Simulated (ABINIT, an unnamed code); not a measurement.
**BaS (Fm-3m): a worked LO-TO splitting**

How high does the longitudinal optical mode of BaS (Fm-3m) lie, given the transverse one, the Born charge and ε∞?

Method: DFT LDA, scalar-relativistic, plane waves, PseudoDojo norm-conserving pseudopotentials, in ABINIT 10.8.3.

### 1. The relaxed structure

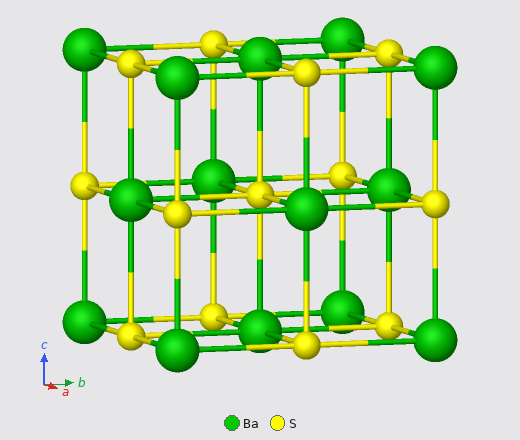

The cell as given, slightly off an axis (barium green, sulfur yellow). This picture shows the conventional cell, with its axes. Some periodic images of atoms are drawn too.

Structure file:

```xyz
2
Lattice="0.0000 3.1426 3.1426 3.1426 0.0000 3.1426 3.1426 3.1426 0.0000" Properties=species:S:1:pos:R:3 pbc="T T T"
Ba    0.0000    0.0000    0.0000
S     3.1426    3.1426    3.1426
```

This is the cell after its relaxation at this level of theory, not the database cell from which that began.

### 2. What the response run gave

A linear-response run on the relaxed cell, with the response to an electric field; only its zone-centre results are used. Cutoff 21.5 Ha, k mesh 6×6×6 with shifts.

Numbers of over 12 decimals in the logs are rounded to 6 here.

What it wrote:

```text
[banners, grids, parts of the stress and lines that vanish by symmetry left out]
- input  file    -> dfpt_gamma.abi
- output file    -> dfpt_gamma.abo
- root for input  files -> dfpt_gammai
[...]
DATASET    1 : space group Fm -3 m (#225); Bravais cF (face-center cubic)
[...]
nfft =       46656          nkpt =         432
[...]
DATASET    2 : space group Fm -3 m (#225); Bravais cF (face-center cubic)
[...]
nfft =       46656          nkpt =         432
[...]
DATASET    3 : space group Fm -3 m (#225); Bravais cF (face-center cubic)
[...]
mpw =        2006          nfft =       46656          nkpt =         432
[...]
== DATASET  1 ==================================================================
[...]
cutoff_energies: {ecut:  21.5, pawecutdg:  -1.0, }
[...]
- 16.00000   6.00000  180309                  znucl, zion, pspdat
[...]
Perturbation : derivative vs k along direction   1
[...]
-ETOT  1  -14.044492419657     -1.404E+01 8.589E-02 0.000E+00
 ETOT  2  -14.062983210893     -1.849E-02 2.219E-03 0.000E+00
 ETOT  3  -14.063136001028     -1.528E-04 3.205E-05 0.000E+00
 ETOT  4  -14.063138549254     -2.548E-06 1.458E-06 0.000E+00
 ETOT  5  -14.063138604908     -5.565E-08 2.651E-08 0.000E+00
[...]
At SCF step   14   max residual=  1.00E-20 < tolwfr=  1.00E-20 =>converged.
[...]
Perturbation : derivative vs k along direction   2
[...]
-ETOT  1  -14.044492419440     -1.404E+01 8.589E-02 0.000E+00
[...]
At SCF step   14   max residual=  1.00E-20 < tolwfr=  1.00E-20 =>converged.
[...]
Perturbation : derivative vs k along direction   3
[...]
-ETOT  1  -14.044492419224     -1.404E+01 8.589E-02 0.000E+00
[...]
At SCF step   14   max residual=  1.00E-20 < tolwfr=  1.00E-20 =>converged.
[...]
1        1       1.9832933822    0.0000000000
     1        2       0.9916466911    0.0000000000
     1        3       0.9916466911   -0.0000000000
     2        1       0.9916466911    0.0000000000
     2        2       1.9832933823    0.0000000000
     2        3       0.9916466911    0.0000000000
     3        1       0.9916466911   -0.0000000000
     3        2       0.9916466911    0.0000000000
     3        3       1.9832933823    0.0000000000
[...]
== DATASET  2 ==================================================================
[...]
cutoff_energies: {ecut:  21.5, pawecutdg:  -1.0, }
[...]
Perturbation : displacement of atom   1   along direction   1
[...]
1    4   1    4         5.1799859506        -0.0000000000
   1    4   2    4        -0.0000000000        -0.0000000000
   1    4   3    4        -0.0000000000        -0.0000000000
   2    4   1    4        -0.0000000000        -0.0000000000
   2    4   2    4         5.1799859506        -0.0000000000
   2    4   3    4         0.0000000000        -0.0000000000
   3    4   1    4        -0.0000000000        -0.0000000000
   3    4   2    4         0.0000000000        -0.0000000000
   3    4   3    4         5.1799859506        -0.0000000000
  Effective charges, in cartesian coordinates,
[...]
1    1   1    4         2.6319464837         0.0000000000
   2    1   1    4         0.0000000000         0.0000000000
   3    1   1    4        -0.0000000000         0.0000000000
   1    2   1    4        -2.6308005626         0.0000000000
   2    2   1    4        -0.0000000000         0.0000000000
[...]
Effective charges, in cartesian coordinates,
[...]
2    4   1    2        -0.0000000000         0.0000000000
   3    4   1    2        -0.0000000000         0.0000000000
   1    4   2    2         0.0000000000         0.0000000000
   2    4   2    2        -2.6308005454         0.0000000000
   3    4   2    2         0.0000000000         0.0000000000
   1    4   3    2         0.0000000000         0.0000000000
   2    4   3    2         0.0000000000         0.0000000000
   3    4   3    2        -2.6308005454         0.0000000000
  Phonon wavevector (reduced coordinates) :  0.00000  0.00000  0.00000
 Phonon energies in Hartree :
[...]
Phonon frequencies in cm-1    :
-  1.605823E-01  1.605826E-01  1.605834E-01  1.528540E+02  1.528540E+02
-  1.528540E+02
  Phonon at Gamma, with non-analyticity in the
[...]
Phonon energies in Hartree :
[...]
Phonon frequencies in cm-1    :
-  1.605823E-01  1.605826E-01  1.619713E-01  1.528540E+02  1.528540E+02
-  2.532128E+02
  Phonon at Gamma, with non-analyticity in the
[...]
Phonon energies in Hartree :
[...]
Phonon frequencies in cm-1    :
-  1.605823E-01  1.605834E-01  1.619705E-01  1.528540E+02  1.528540E+02
-  2.532128E+02
  Phonon at Gamma, with non-analyticity in the
[...]
Phonon energies in Hartree :
[...]
Phonon frequencies in cm-1    :
-  1.605826E-01  1.605834E-01  1.619702E-01  1.528540E+02  1.528540E+02
-  2.532128E+02
[...]
== DATASET  3 ==================================================================
[...]
cutoff_energies: {ecut:  21.5, pawecutdg:  -1.0, }
[...]
1          1       -0.000000000       -0.000000000       -0.000000000
[...]
1          2       -0.000000000       -0.000000000       -0.000000000
[...]
1          3       -0.000000000       -0.000000000       -0.000000000
[...]
2          1       -0.000000000       -0.000000000       -0.000000000
[...]
2          2       -0.000000000       -0.000000000       -0.000000000
[...]
2          3       -0.000000000       -0.000000000       -0.000000000
[...]
strten2     0.0000000000E+00  0.0000000000E+00  0.0000000000E+00
           strten3     0.0000000000E+00  0.0000000000E+00  0.0000000000E+00
================================================================================
```

| quantity | value |
| --- | --- |
| cell volume Ω (Å³) | 62.070 |
| mass of Ba (u) | 137.327 |
| mass of S (u) | 32.060 |
| Born charge of Ba, raw (e) | 2.632 |
| Born charge of S, raw (e) | -2.631 |
| ε∞ | 5.180 |
| ω(TO) after the sum rule (cm⁻¹) | 152.8 |

### 3. The calculation

The charges must sum to zero over the cell; taking off their mean, 0.001 e, leaves Z* = 2.631 e on Ba. In the polar mode Ba moves against S, so the reduced mass is μ = 137.33 × 32.06 / 169.39 = 25.992 u.

A longitudinal wave builds up a field that adds to the restoring force: ω(LO)² = ω(TO)² + 4π Z*² / (μ Ω ε∞), in Hartree atomic units. With μ = 47380 electron masses and Ω = 418.87 bohr³ the second term is 8.4637e-07 Ha², or 40769 cm⁻² (1 Ha = 219474.6 cm⁻¹).

So ω(LO) = √(23363 + 40769) = 253.2 cm⁻¹, and by the Lyddane-Sachs-Teller relation ε₀ = ε∞ (ω(LO)/ω(TO))² = 14.22.

### 4. Check against the program

The analysis program adds the same non-analytic term to the full matrix.

What it wrote:

```text
[banners, grids, parts of the stress and lines that vanish by symmetry left out]
-outvars_anaddb: echo values of input variables ----------------------

 Flags :
[...]
Dielectric Tensor and Effective Charges
[...]
Effective charge tensors after
[...]
1          1       -0.000000000       -0.000000000       -0.000000000
[...]
1          2       -0.000000000       -0.000000000       -0.000000000
[...]
1          3       -0.000000000       -0.000000000       -0.000000000
[...]
2          1       -0.000000000       -0.000000000       -0.000000000
[...]
2          2       -0.000000000       -0.000000000       -0.000000000
[...]
2          3       -0.000000000       -0.000000000       -0.000000000
[...]
Phonon wavevector (reduced coordinates) :  0.00000  0.00000  0.00000
 Phonon energies in Hartree :
[...]
Phonon energies in meV     :
-  0.000000E+00  0.000000E+00  0.000000E+00  1.895142E+01  1.895142E+01
-  1.895142E+01
 Phonon frequencies in cm-1    :
-  0.000000E+00  0.000000E+00  0.000000E+00  1.528535E+02  1.528535E+02
-  1.528535E+02
 Phonon frequencies in Thz     :
-  0.000000E+00  0.000000E+00  0.000000E+00  4.582434E+00  4.582434E+00
-  4.582434E+00
 Phonon energies in Kelvin  :
-  0.000000E+00  0.000000E+00  0.000000E+00  2.199221E+02  2.199221E+02
-  2.199221E+02
[...]
-  1  0.00000000E+00  0.00000000E+00  1.79958434E-03
-     0.00000000E+00  0.00000000E+00  0.00000000E+00
-  2  0.00000000E+00  0.00000000E+00  1.79958463E-03
-     0.00000000E+00  0.00000000E+00  0.00000000E+00
[...]
-  1  0.00000000E+00  1.79958434E-03  0.00000000E+00
-     0.00000000E+00  0.00000000E+00  0.00000000E+00
-  2  0.00000000E+00  1.79958463E-03  0.00000000E+00
-     0.00000000E+00  0.00000000E+00  0.00000000E+00
[...]
-  1  1.79958434E-03  0.00000000E+00  0.00000000E+00
-     0.00000000E+00  0.00000000E+00  0.00000000E+00
-  2  1.79958463E-03  0.00000000E+00  0.00000000E+00
-     0.00000000E+00  0.00000000E+00  0.00000000E+00
[...]
-  1  0.00000000E+00  0.00000000E+00 -8.69594337E-04
-     0.00000000E+00  0.00000000E+00  0.00000000E+00
-  2  0.00000000E+00  0.00000000E+00  3.72415526E-03
-     0.00000000E+00  0.00000000E+00  0.00000000E+00
[...]
-  1  0.00000000E+00 -8.69594336E-04  0.00000000E+00
-     0.00000000E+00  0.00000000E+00  0.00000000E+00
-  2 -2.40486527E-07  3.72415525E-03  0.00000000E+00
-     0.00000000E+00  0.00000000E+00  0.00000000E+00
[...]
-  1  8.69594336E-04  0.00000000E+00  0.00000000E+00
-     0.00000000E+00  0.00000000E+00  0.00000000E+00
-  2 -3.72415525E-03 -2.40485112E-07  0.00000000E+00
[...]
-  3.139706E+01
 Phonon frequencies in cm-1    :
-  0.000000E+00  0.000000E+00  0.000000E+00  1.528535E+02  1.528535E+02
-  2.532343E+02
 Phonon frequencies in Thz     :
-  0.000000E+00  0.000000E+00  0.000000E+00  4.582434E+00  4.582434E+00
-  7.591775E+00
 Phonon energies in Kelvin  :
-  0.000000E+00  0.000000E+00  0.000000E+00  2.199221E+02  2.199221E+02
-  3.643477E+02
[...]
-  1  0.00000000E+00  0.00000000E+00  1.79958434E-03
[...]
-  2  0.00000000E+00  0.00000000E+00  1.79958463E-03
[...]
Phonon at Gamma, with non-analyticity in the
[...]
Phonon energies in Hartree :
[...]
Phonon energies in meV     :
-  0.000000E+00  0.000000E+00  0.000000E+00  1.895142E+01  1.895142E+01
-  3.139706E+01
 Phonon frequencies in cm-1    :
-  0.000000E+00  0.000000E+00  0.000000E+00  1.528535E+02  1.528535E+02
-  2.532343E+02
 Phonon frequencies in Thz     :
-  0.000000E+00  0.000000E+00  0.000000E+00  4.582434E+00  4.582434E+00
-  7.591775E+00
 Phonon energies in Kelvin  :
-  0.000000E+00  0.000000E+00  0.000000E+00  2.199221E+02  2.199221E+02
-  3.643477E+02
[...]
Phonon at Gamma, with non-analyticity in the
[...]
Phonon energies in Hartree :
[...]
Phonon energies in meV     :
-  0.000000E+00  0.000000E+00  0.000000E+00  1.895142E+01  1.895142E+01
-  3.139706E+01
 Phonon frequencies in cm-1    :
-  0.000000E+00  0.000000E+00  0.000000E+00  1.528535E+02  1.528535E+02
-  2.532343E+02
 Phonon frequencies in Thz     :
-  0.000000E+00  0.000000E+00  0.000000E+00  4.582434E+00  4.582434E+00
-  7.591775E+00
 Phonon energies in Kelvin  :
-  0.000000E+00  0.000000E+00  0.000000E+00  2.199221E+02  2.199221E+02
-  3.643477E+02
[...]
-  1  0.00000000E+00 -1.79958431E-03 -3.61225816E-07
[...]
-  2  0.00000000E+00 -1.79958454E-03 -3.61165003E-07
[...]
-  1  1.79958435E-03  0.00000000E+00  0.00000000E+00
[...]
-  2  1.79958458E-03  0.00000000E+00  0.00000000E+00
[...]
-  1  1.02354655E-04  5.57296007E-04 -6.59650663E-04
[...]
-  2 -4.38347643E-04 -2.38669546E-03  2.82504310E-03
[...]
-  1  7.02604488E-04 -4.39943976E-04 -2.62660512E-04
[...]
-  2 -3.00899866E-03  1.88411953E-03  1.12487914E-03
[...]
-         0.000000000       0.000000000       0.000000000
-         0.000000000       0.000000000       0.000000000
[...]
-         0.000000000       0.000000000       0.000000000
-         0.000000000       0.000000000       0.000000000
-         0.000000000       0.000000000       0.000000000
[...]
-         0.000000000       0.000000000       0.000000000
-         0.000000000       0.000000000       0.000000000
-         0.000000000       0.000000000       0.000000000
[...]
Direction                     Dielectric constant
[...]
0.00000   0.00000   1.00000     14.21748686
   1.00000   1.00000   1.00000     14.21748686
-
```

| quantity | by hand | program |
| --- | --- | --- |
| ω(LO) (cm⁻¹) | 253.2 | 253.2 |
| ε₀ | 14.22 | 14.22 |

### 5. Results

```yaml
to_mode: 152.8 cm⁻¹
lo_mode: 253.2 cm⁻¹
static_dielectric_constant: 14.22
```

What this shows: The LO mode of BaS (Fm-3m) lies at 253 cm⁻¹, 100 cm⁻¹ above the TO mode; the formula meets the program within 0.1 cm⁻¹, as it must for a cubic crystal with one polar mode. ω(LO)² − ω(TO)² goes with Z*²/ε∞: an error of 5 % in ε∞ would move the LO mode by 3.9 cm⁻¹, and semilocal functionals tend to overestimate ε∞. These are harmonic values at zero temperature, at the volume of this functional, for the structure held cubic; stability elsewhere in the zone is no part of this calculation.

Measured cost of this study's runs, whether or not they are used above (ABINIT, LDA, BaS, 2 atoms, k-mesh 6×6×6, cutoff 21.5 Ha), on shared hosts:

| run | hardware | wall time |
| --- | --- | --- |
| single point | 4 MPI ranks of Intel Xeon at 2.70GHz | 7.5 s |
| zone-centre linear response | 4 MPI ranks of Intel Xeon at 2.70GHz | 8.9 min |
| zone-centre analysis | 1 thread of Intel Xeon at 2.70GHz | 1.8 s |

Each time is that of one step. Some steps read the files of earlier runs, which need not all be listed here.

[Host names and launcher messages were left out of these logs when they were recorded.]

[Logs are printed without paths, hosts, clocks, repeated set-up lines and the standing remarks that a program may print on its own settings, such as how far it seeks lower states.]

[Hosts, paths, dates, database ids (printed as entryN), source tags and the programs' standing remarks are cut or masked in the printed files.]
